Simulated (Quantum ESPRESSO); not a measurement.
# How the atoms sit in NaI

NaI (space group Fm3̄m, No. 225), with a = 6.533 Å. This is the relaxed structure, by PBE in Quantum ESPRESSO.

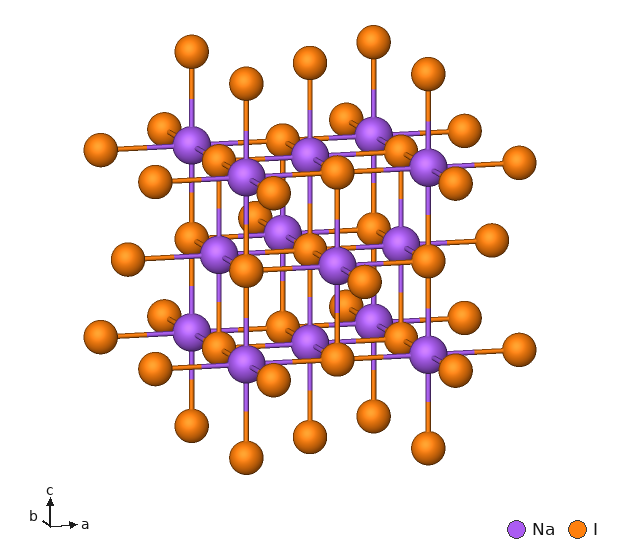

Atoms beyond the cell are drawn where they complete the neighbours of those inside.

## Questions

1. How many I atoms surround each Na, and how are they arranged?
2. And seen from I: to which atoms is it bound?
3. Which formula do these two numbers give?

## Answers

1. Six I, at the corners of a regular octahedron, 3.27 Å away.
2. To six Na.
3. Each Na has 6 bonds to I and each I has 6 to Na, so there is 6/6 = 1 I for each Na: NaI.

The run (Quantum ESPRESSO's pw.x, cell relaxation, PBE, NaI, 2 atoms, k-mesh 6×6×6, cutoff 748.3 eV) took 34 s on 4 MPI ranks of Arm Neoverse V1, shared host.

[This study's Quantum ESPRESSO runs used version 7.5.]
